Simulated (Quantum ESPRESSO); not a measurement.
# Angle-resolved view of monolayer InCl, part 5 of 7

Wanted: the bands by layer, the work function or ionisation potential, and valence spectra of monolayer InCl.

Quantum ESPRESSO 7.5; DFT, PBEsol, plane waves, ultrasoft GBRV pseudopotentials, scalar-relativistic (the session's first sound run).

So far. Step 2 (The crystal that the slab is cut from): At this level the gap is 1.39 eV on the k-mesh of the self-consistent run, which can miss the band edges.

## (6) Projected DOS and spectra (continued)

The intensity has structure finer than the step of the table below, so its rows give means over 2 eV, whole bins alone (the curve runs from -15.1 to 1.41 eV). Peaks (eV: height): Cl K-beta -2.5: 99.9; Cl K-beta, E along x -2.4: 98.2; Cl K-beta, E along y -2.4: 100; Cl K-beta, E along z -2.6: 104; Cl L2,3 -14.5: 98.5.

Shapes are the site's partial DOS without matrix elements, which overweights lines from ligand s bands. Table of intensity by emission energy less the core level's binding energy, zero at the valence-band maximum; means over each step; values in % of the unpolarised maximum:

```csv
emission energy less the core level's binding energy (eV),Cl K-beta,"Cl K-beta, E along x","Cl K-beta, E along y","Cl K-beta, E along z","Cl L2,3"
-14,0.524,0.520,0.514,0.539,34.9
-12,0.675,0.666,0.660,0.701,2.56
-10,0.695,0.697,0.693,0.696,0.0678
-8,1.51,1.52,1.50,1.51,0.0305
-6,10.8,11.0,10.4,10.9,0.0659
-4,49.8,50.3,49.8,49.3,0.579
-2,65.3,64.4,66.3,65.2,0.192
0,18.2,18.2,17.9,18.4,0.142
```

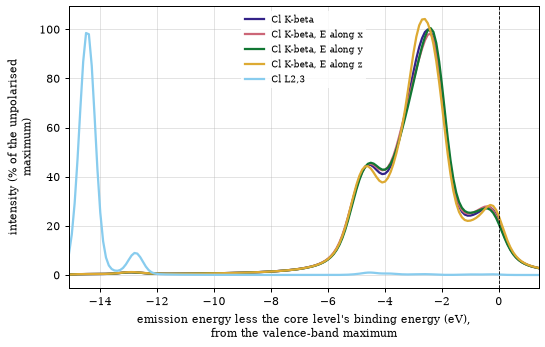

Intensity against emission energy less the core level's binding energy.

The spectra weight each projected shell by its atomic cross section (Dirac–Hartree–Slater) and angular factor, for unpolarised light with the analyser at 60° from the beam. Broadening, on top of any smearing of the DOS itself: a Gaussian of 0.6 eV and a Lorentzian of 0.05 eV plus 0 times the binding energy (full widths). Each atom is damped by exp[−depth/(λ cos θ)], θ = 0° from the normal, λ from the universal curve. Curves are cut 10 eV under the photon energy, above any shell that the free atom's threshold puts out of reach, or at the lower edge of the window: 11.2 eV at 21.2 eV, 15.1 eV at 60 eV, 15.1 eV at 1486.7 eV, 15.1 eV at 8047.8 eV and 15.1 eV at 9251.7 eV. Dipole terms alone, which is rough above 3 keV; no background, satellites or final-state effects.

Share of each shell in the spectrum's area (%), by photon energy:

```csv
shell,21.2 eV,60 eV,1486.7 eV,8047.8 eV,9251.7 eV
In 4d,0.0,95.5,84.7,60.1,56.0
In 5s,0.1,0.3,2.7,17.1,19.9
In 5p,1.7,0.0,0.5,1.8,1.9
Cl 3s,0.0,1.2,6.6,17.8,19.2
Cl 3p,98.2,2.9,5.5,3.2,3.0
```

Cross sections used, in Mb an electron:

```csv
shell,21.2 eV,60 eV,1486.7 eV,8047.8 eV,9251.7 eV
In 4d,-,3.0,0.0031,1.4e-5,8.1e-6
In 5s,0.0079,0.042,5.0e-4,1.9e-5,1.4e-5
In 5p,0.37,0.018,2.4e-4,4.9e-6,3.4e-6
Cl 3s,-,0.20,0.0012,2.0e-5,1.4e-5
Cl 3p,2.7,0.18,3.8e-4,1.4e-6,8.2e-7
```

## (7) Bands by layer

The bands are solved at chosen points on the fixed potential, and their plane-wave coefficients give each state's share by layer.

bands.in

```
&control
  calculation = 'bands'
  prefix = 'pes'
  outdir = './tmp'
  pseudo_dir = './pp'
  verbosity = 'high'
/
&system
  ibrav = 0
  nat = 4
  ntyp = 2
  ecutwfc = 40.0
  ecutrho = 200.0
  occupations = 'smearing'
  nbnd = 28
  smearing = 'fd'
  degauss = 0.00147
/
&electrons
  conv_thr = 4e-09
  mixing_beta = 0.3
  electron_maxstep = 120
  mixing_mode = 'local-TF'
  diago_full_acc = .true.
/
ATOMIC_SPECIES
In 114.8180 in_pbesol_v1.4.uspp.F.UPF
Cl 35.4500 cl_pbesol_v1.4.uspp.F.UPF
CELL_PARAMETERS angstrom
 4.180565470 0.000000000 0.000000000
 0.000000000 4.111045920 0.000000000
 0.000000000 0.000000000 18.393075700
ATOMIC_POSITIONS crystal
In 0.760806440 0.000000000 0.597089190
Cl 0.255193560 0.500000000 0.555755080
Cl 0.755193560 0.000000000 0.444244920
In 0.260806440 0.500000000 0.402910810
K_POINTS crystal
48
 0.50000000 0.00000000 0.00000000 1
 0.45833333 0.00000000 0.00000000 1
 0.41666667 0.00000000 0.00000000 1
 0.37500000 0.00000000 0.00000000 1
 0.33333333 0.00000000 0.00000000 1
 0.29166667 0.00000000 0.00000000 1
 ! [... 40 more points ...]
 0.50000000 0.08333333 0.00000000 1
 0.50000000 0.04166667 0.00000000 1
```

Launch:

```console
> OMP_NUM_THREADS=1 mpirun -n 8 pw.x -nk 8 -in bands.in > bands.out
```

Output:

```text
[banner, memory and clock lines left out]
Program PWSCF v.7.5 starts

          URL

     Atomic positions and unit cell read from directory:
     ./tmp/pes.save/

     Message from routine setup:
     using ibrav=0 with symmetry is DISCOURAGED, use correct ibrav instead

     G-vector sticks info

     bravais-lattice index     =            0
     lattice parameter (alat)  =       7.9001  a.u.
     unit-cell volume          =    2133.2331 (a.u.)^3
     number of atoms/cell      =            4
     number of atomic types    =            2
     number of electrons       =        40.00
     number of Kohn-Sham states=           28
     kinetic-energy cutoff     =      40.0000  Ry
     charge density cutoff     =     200.0000  Ry
     Exchange-correlation= SLA  PW   PSX  PSC
                           (   1   4  10   8   0   0   0)

     celldm(1)=   7.900124  celldm(2)=   0.000000  celldm(3)=   0.000000
     celldm(4)=   0.000000  celldm(5)=   0.000000  celldm(6)=   0.000000

     crystal axes: (cart. coord. in units of alat)
               a(1) = (   1.000000   0.000000   0.000000 )
               a(2) = (   0.000000   0.983371   0.000000 )
               a(3) = (   0.000000   0.000000   4.399662 )

     reciprocal axes: (cart. coord. in units 2 pi/alat)
               b(1) = (  1.000000  0.000000  0.000000 )
               b(2) = (  0.000000  1.016910  0.000000 )
               b(3) = (  0.000000  0.000000  0.227290 )

     PseudoPot. # 1 for In read from file:
     ./pp/in_pbesol_v1.4.uspp.F.UPF
     Pseudo is Ultrasoft + core correction, Zval = 13.0
     Generated by new atomic code, or converted to UPF format
     Using radial grid of  889 points,  6 beta functions with:
                l(1) =   0
                l(2) =   0
                l(3) =   1
                l(4) =   1
                l(5) =   2
                l(6) =   2
     Q(r) pseudized with  6 coefficients,  rinner =    1.400   1.400   1.400
                                                       1.400   1.400

     PseudoPot. # 2 for Cl read from file:
     ./pp/cl_pbesol_v1.4.uspp.F.UPF
     Pseudo is Ultrasoft + core correction, Zval =  7.0
     Generated by new atomic code, or converted to UPF format
     Using radial grid of  909 points,  6 beta functions with:
                l(1) =   0
                l(2) =   0
                l(3) =   1
                l(4) =   1
                l(5) =   2
                l(6) =   2
     Q(r) pseudized with  8 coefficients,  rinner =    1.300   1.300   1.300
                                                       1.300   1.300

     atomic species   valence    mass     pseudopotential
     In               13.00   114.81800     In( 1.00)
     Cl                7.00    35.45000     Cl( 1.00)

      4 Sym. Ops. (no inversion) found ( 2 have fractional translation)

                                    s                        frac. trans.

      isym =  1     identity

 cryst.   s( 1) = (     1          0          0      )
                  (     0          1          0      )
                  (     0          0          1      )

 cart.    s( 1) = (  1.0000000  0.0000000  0.0000000 )
                  (  0.0000000  1.0000000  0.0000000 )
                  (  0.0000000  0.0000000  1.0000000 )

      isym =  2     180 deg rotation - cart. axis [1,0,0]

 cryst.   s( 2) = (     1          0          0      )    f =(  0.5000000 )
                  (     0         -1          0      )       (  0.5000000 )
                  (     0          0         -1      )       (  0.0000000 )

 cart.    s( 2) = (  1.0000000  0.0000000  0.0000000 )    f =(  0.5000000 )
                  (  0.0000000 -1.0000000  0.0000000 )       (  0.4916854 )
                  (  0.0000000  0.0000000 -1.0000000 )       (  0.0000000 )

      isym =  3     inv. 180 deg rotation - cart. axis [0,0,1]

 cryst.   s( 3) = (     1          0          0      )    f =(  0.5000000 )
                  (     0          1          0      )       ( -0.5000000 )
                  (     0          0         -1      )       (  0.0000000 )

 cart.    s( 3) = (  1.0000000  0.0000000  0.0000000 )    f =(  0.5000000 )
                  (  0.0000000  1.0000000  0.0000000 )       ( -0.4916854 )
                  (  0.0000000  0.0000000 -1.0000000 )       (  0.0000000 )

      isym =  4     inv. 180 deg rotation - cart. axis [0,1,0]

 cryst.   s( 4) = (     1          0          0      )
                  (     0         -1          0      )
                  (     0          0          1      )

 cart.    s( 4) = (  1.0000000  0.0000000  0.0000000 )
                  (  0.0000000 -1.0000000  0.0000000 )
                  (  0.0000000  0.0000000  1.0000000 )

   Cartesian axes

     site n.     atom                  positions (alat units)
         1        In     tau(   1) = (   0.7608064   0.0000000   2.6269907  )
         2        Cl     tau(   2) = (   0.2551936   0.4916854   2.4451346  )
         3        Cl     tau(   3) = (   0.7551936   0.0000000   1.9545276  )
         4        In     tau(   4) = (   0.2608064   0.4916854   1.7726714  )

   Crystallographic axes

     site n.     atom                  positions (cryst. coord.)
         1        In     tau(   1) = (  0.7608064  0.0000000  0.5970892  )
         2        Cl     tau(   2) = (  0.2551936  0.5000000  0.5557551  )
         3        Cl     tau(   3) = (  0.7551936  0.0000000  0.4442449  )
         4        In     tau(   4) = (  0.2608064  0.5000000  0.4029108  )

     number of k points=    48  Fermi-Dirac smearing, width (Ry)=  0.0015
                       cart. coord. in units 2pi/alat
        k(    1) = (   0.5000000   0.0000000   0.0000000), wk =   0.0416667
        k(    2) = (   0.4583333   0.0000000   0.0000000), wk =   0.0416667
        k(    3) = (   0.4166667   0.0000000   0.0000000), wk =   0.0416667
        k(    4) = (   0.3750000   0.0000000   0.0000000), wk =   0.0416667
        k(    5) = (   0.3333333   0.0000000   0.0000000), wk =   0.0416667
        k(    6) = (   0.2916667   0.0000000   0.0000000), wk =   0.0416667
        k(    7) = (   0.2500000   0.0000000   0.0000000), wk =   0.0416667
        k(    8) = (   0.2083333   0.0000000   0.0000000), wk =   0.0416667
        k(    9) = (   0.1666667   0.0000000   0.0000000), wk =   0.0416667
        k(   10) = (   0.1250000   0.0000000   0.0000000), wk =   0.0416667
        k(   11) = (   0.0833333   0.0000000   0.0000000), wk =   0.0416667
        k(   12) = (   0.0416667   0.0000000   0.0000000), wk =   0.0416667
        k(   13) = (   0.0000000   0.0000000   0.0000000), wk =   0.0416667
        k(   14) = (   0.0000000   0.0423713   0.0000000), wk =   0.0416667
        k(   15) = (   0.0000000   0.0847425   0.0000000), wk =   0.0416667
        k(   16) = (   0.0000000   0.1271138   0.0000000), wk =   0.0416667
[...]
cryst. coord.
[...]
k(   41) = (   0.5000000   0.3333333   0.0000000), wk =   0.0416667
        k(   42) = (   0.5000000   0.2916667   0.0000000), wk =   0.0416667
        k(   43) = (   0.5000000   0.2500000   0.0000000), wk =   0.0416667
        k(   44) = (   0.5000000   0.2083333   0.0000000), wk =   0.0416667
        k(   45) = (   0.5000000   0.1666667   0.0000000), wk =   0.0416667
        k(   46) = (   0.5000000   0.1250000   0.0000000), wk =   0.0416667
        k(   47) = (   0.5000000   0.0833333   0.0000000), wk =   0.0416667
        k(   48) = (   0.5000000   0.0416667   0.0000000), wk =   0.0416667

     Dense  grid:   101953 G-vectors     FFT dimensions: (  36,  36, 160)

     Smooth grid:    72927 G-vectors     FFT dimensions: (  32,  32, 144)

     Dynamical RAM for                 wfc:       3.89 MB

     Dynamical RAM for     wfc (w. buffer):       3.89 MB

     Dynamical RAM for           str. fact:       3.11 MB

     Dynamical RAM for           local pot:       0.00 MB

     Dynamical RAM for          nlocal pot:      10.01 MB

     Dynamical RAM for                qrad:       2.27 MB

     Dynamical RAM for          rho,v,vnew:       9.41 MB

     Dynamical RAM for           G-vectors:       6.39 MB

     Dynamical RAM for          h,s,v(r/c):       0.14 MB

     Dynamical RAM for          <psi|beta>:       0.03 MB

     Dynamical RAM for                 psi:       7.79 MB

     Dynamical RAM for                hpsi:       7.79 MB

     Dynamical RAM for                spsi:       7.79 MB

     Dynamical RAM for      wfcinit/wfcrot:       7.81 MB

     Dynamical RAM for           addusdens:      37.92 MB

     The potential is recalculated from file :
     ./tmp/pes.save/charge-density

     negative rho (up, down):  3.145E-02 0.000E+00
     Starting wfcs are   26 randomized atomic wfcs +    2 random wfcs

     Band Structure Calculation
     Davidson diagonalization with overlap

     Computing kpt #:     1  of     6 on this pool

     Computing kpt #:     2  of     6 on this pool

     Computing kpt #:     3  of     6 on this pool

     Computing kpt #:     4  of     6 on this pool

     Computing kpt #:     5  of     6 on this pool

     Computing kpt #:     6  of     6 on this pool

     ethr =  1.00E-11,  avg # of iterations = 53.4

     End of band structure calculation

          k = 0.5000 0.0000 0.0000 (  9148 PWs)   bands (ev):

   -16.0486 -16.0486 -14.5850 -14.5850 -14.5839 -14.5839 -14.5433 -14.5433
   -14.5378 -14.5378 -14.4763 -14.4763  -6.7617  -6.7617  -4.0752  -4.0752
    -3.8586  -3.8586  -1.6438  -1.6438   1.2121   1.2121   3.1887   3.1887
     3.6100   3.6100   4.8932   4.8932

          k = 0.4583 0.0000 0.0000 (  9148 PWs)   bands (ev):

   -16.0799 -16.0218 -14.5860 -14.5844 -14.5835 -14.5834 -14.5445 -14.5428
   -14.5386 -14.5370 -14.4912 -14.4603  -6.8094  -6.6819  -4.1465  -4.0240
    -3.9307  -3.7978  -1.7004  -1.6190   1.1232   1.3838   2.9971   3.3054
     3.5484   3.7147   4.8099   5.0065

          k = 0.4167 0.0000 0.0000 (  9128 PWs)   bands (ev):

   -16.1149 -16.0000 -14.5873 -14.5843 -14.5821 -14.5820 -14.5461 -14.5435
   -14.5395 -14.5363 -14.5040 -14.4434  -6.8254  -6.5708  -4.2309  -4.0115
    -3.9995  -3.7500  -1.7658  -1.6470   1.1324   1.6183   2.7718   3.3176
     3.5321   3.8583   4.7531   5.0679

          k = 0.3750 0.0000 0.0000 (  9128 PWs)   bands (ev):

   -16.1526 -15.9833 -14.5889 -14.5848 -14.5800 -14.5799 -14.5480 -14.5460
   -14.5405 -14.5357 -14.5142 -14.4263  -6.8107  -6.4295  -4.3220  -4.0978
    -4.0061  -3.7159  -1.8221  -1.7372   1.2415   1.8922   2.5461   3.2409
     3.5611   4.0349   4.6423   5.0010

          k = 0.3333 0.0000 0.0000 (  9114 PWs)   bands (ev):

   -16.1915 -15.9714 -14.5906 -14.5860 -14.5772 -14.5772 -14.5509 -14.5495
   -14.5415 -14.5352 -14.5210 -14.4096  -6.7675  -6.2603  -4.4140  -4.1862
    -4.0448  -3.6952  -1.8853  -1.8601   1.4363   2.1235   2.4041   3.1206
     3.6333   4.2366   4.4761   4.8502

          k = 0.2917 0.0000 0.0000 (  9116 PWs)   bands (ev):

   -16.2302 -15.9639 -14.5922 -14.5880 -14.5740 -14.5739 -14.5574 -14.5507
[...]
3.7439   4.2992   4.4538   4.6792

          k = 0.2500 0.0000 0.0000 (  9116 PWs)   bands (ev):

[...]
3.8858   4.1346   4.5157   4.6750

          k = 0.2083 0.0000 0.0000 (  9104 PWs)   bands (ev):

[...]
3.9938   4.0491   4.3705   4.8870

          k = 0.1667 0.0000 0.0000 (  9088 PWs)   bands (ev):

[...]
3.8893   4.2210   4.2484   5.0763

          k = 0.1250 0.0000 0.0000 (  9072 PWs)   bands (ev):

[...]
3.9385   4.1529   4.3855   5.2310

          k = 0.0833 0.0000 0.0000 (  9072 PWs)   bands (ev):

[...]
4.0792   4.1434   4.5242   5.2735

          k = 0.0417 0.0000 0.0000 (  9091 PWs)   bands (ev):

[...]
4.2353   4.3785   4.6178   5.2579

          k = 0.0000 0.0000 0.0000 (  9085 PWs)   bands (ev):

[...]
4.2612   4.5252   4.6510   5.2114

          k = 0.0000 0.0424 0.0000 (  9085 PWs)   bands (ev):

[...]
4.2393   4.4750   4.5038   5.2564

          k = 0.0000 0.0847 0.0000 (  9053 PWs)   bands (ev):

[...]
4.1533   4.1582   4.3987   5.2112

          k = 0.0000 0.1271 0.0000 (  9047 PWs)   bands (ev):

[...]
3.9470   4.1619   4.2566   5.1021

[...]
k = 0.5000 0.3390 0.0000 (  9134 PWs)   bands (ev):

[...]
3.8452   3.8452   6.0399   6.0399

          k = 0.5000 0.2966 0.0000 (  9128 PWs)   bands (ev):

[...]
3.9790   3.9790   5.8001   5.8001

          k = 0.5000 0.2542 0.0000 (  9132 PWs)   bands (ev):

[...]
4.0645   4.0645   5.5744   5.5744

          k = 0.5000 0.2119 0.0000 (  9128 PWs)   bands (ev):

[...]
4.0912   4.0912   5.3741   5.3741

          k = 0.5000 0.1695 0.0000 (  9134 PWs)   bands (ev):

[...]
4.0569   4.0569   5.2052   5.2052

          k = 0.5000 0.1271 0.0000 (  9138 PWs)   bands (ev):

[...]
-14.5389 -14.5389 -14.4536 -14.4536  -6.6560  -6.6560  -4.3446  -4.3446
    -3.8342  -3.8342  -1.7555  -1.7555   1.3863   1.3863   2.8635   2.8635
     3.9672   3.9672   5.0707   5.0707

          k = 0.5000 0.0847 0.0000 (  9134 PWs)   bands (ev):

   -16.0508 -16.0508 -14.5862 -14.5862 -14.5782 -14.5782 -14.5436 -14.5436
   -14.5383 -14.5383 -14.4660 -14.4660  -6.7144  -6.7144  -4.2081  -4.2081
    -3.8406  -3.8406  -1.6894  -1.6894   1.2927   1.2927   2.9777   2.9777
     3.8355   3.8355   4.9728   4.9728

          k = 0.5000 0.0424 0.0000 (  9138 PWs)   bands (ev):

   -16.0491 -16.0491 -14.5860 -14.5860 -14.5817 -14.5817 -14.5433 -14.5433
   -14.5379 -14.5379 -14.4738 -14.4738  -6.7498  -6.7498  -4.1117  -4.1117
    -3.8519  -3.8519  -1.6544  -1.6544   1.2327   1.2327   3.1123   3.1123
     3.6899   3.6899   4.9132   4.9132

     XML data file, pseudopotentials, collected wavefunctions

                                        0.00s GPU  (     269 calls)
```

Wall time 20 s (8 MPI ranks of Arm Neoverse V2, shared host).

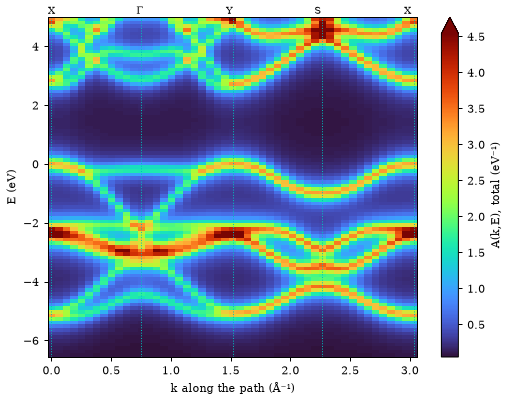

A(k,E), total over k along the path and E. Zero: valence-band maximum.

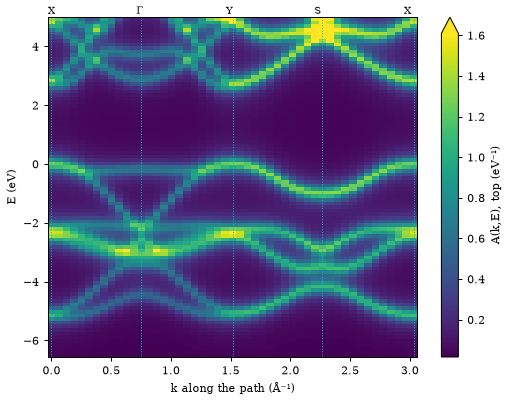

A(k,E), top over k along the path and E. Zero: valence-band maximum.

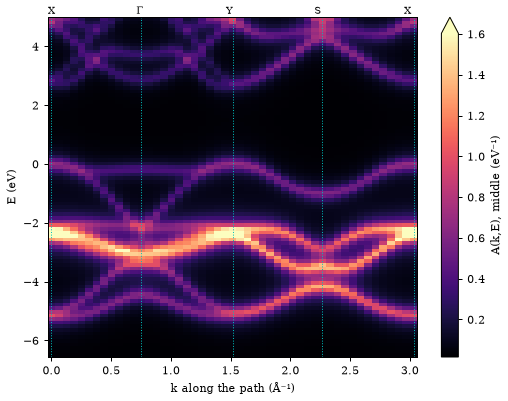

A(k,E), middle over k along the path and E. Zero: valence-band maximum.

Peaks of A(k,E) at the labelled points: for each region the eleven nearest the zero at most, each over 6 % of that point's highest, and the highest may be left out; weight and spread sum the levels within three half widths or 0.3 eV, so near peaks share levels. Peaks of the spectral function, the first 40 of 68 rows:

```
point  weight on  E (eV)  A (1/eV)  weight near the peak  rms spread of levels (eV)
    X      total   -5.12      3.22                     2                          0
    X      total   -2.34     4.973                     4                      0.108
    X      total   -0.02     3.258                     2                          0
    X      total    2.84     3.272                     2                          0
    X      total    4.84     3.873                     4                      0.211
    X        top   -5.12     1.113                 0.692                          0
    X        top    -2.3      1.52                 1.214                      0.108
    X        top   -0.02     1.281                 0.789                          0
    X        top    2.84      1.41                 0.865                          0
    X        top    4.84     1.511                 1.604                       0.21
    X     middle   -5.12     0.994                 0.616                          0
    X     middle   -2.38     1.961                 1.571                      0.108
    X     middle   -0.02     0.694                 0.422                          0
    X     middle    2.84     0.449                  0.27                          0
    X     middle    4.84     0.812                 0.772                      0.209
    Γ      total   -4.44     1.755                     1                          0
    Γ      total   -3.04     3.874                     4                      0.279
    Γ      total    -2.6     2.799                     5                      0.404
    Γ      total   -2.14     3.591                     3                      0.218
    Γ      total   -0.18     1.682                     1                          0
    Γ      total    2.88     1.736                     1                          0
    Γ      total    3.74     1.773                     1                          0
    Γ        top   -4.44     0.556                 0.316                          0
    Γ        top   -3.04     1.226                 1.336                      0.289
    Γ        top    -2.6     1.095                 1.761                      0.391
    Γ        top   -2.14     1.272                 1.143                      0.225
    Γ        top   -0.18     0.641                 0.384                          0
    Γ        top    2.88     0.688                 0.402                          0
    Γ        top    3.74     0.661                 0.379                          0
    Γ     middle   -4.44     0.642                 0.367                          0
    Γ     middle   -3.06     1.422                 1.327                      0.227
    Γ     middle   -2.14     1.045                 0.715                      0.172
    Γ     middle   -0.18     0.395                 0.233                          0
    Γ     middle    2.88      0.32                 0.184                          0
    Γ     middle    3.74     0.321                 0.182                          0
    Y      total   -5.08     3.228                     2                          0
    Y      total   -2.36     5.521                     4                      0.081
    Y      total       0     3.263                     2                          0
    Y      total    2.74     3.267                     2                          0
    Y      total       5      4.84                     4                      0.117
```

(Continued in part 6 of 7.)

[Logs are printed without paths, hosts, clocks, repeated set-up lines and the standing remarks that a program may print on its own settings, such as how far it seeks lower states.]

[Hosts, paths, dates, database ids (printed as entryN), source tags and the programs' standing remarks are cut or masked in the printed files.]

[Maps of the electrostatic potential energy from the unnamed code leave out the sawtooth potential of an applied field or a dipole correction, so their vacuum need not be flat; work functions include it.]
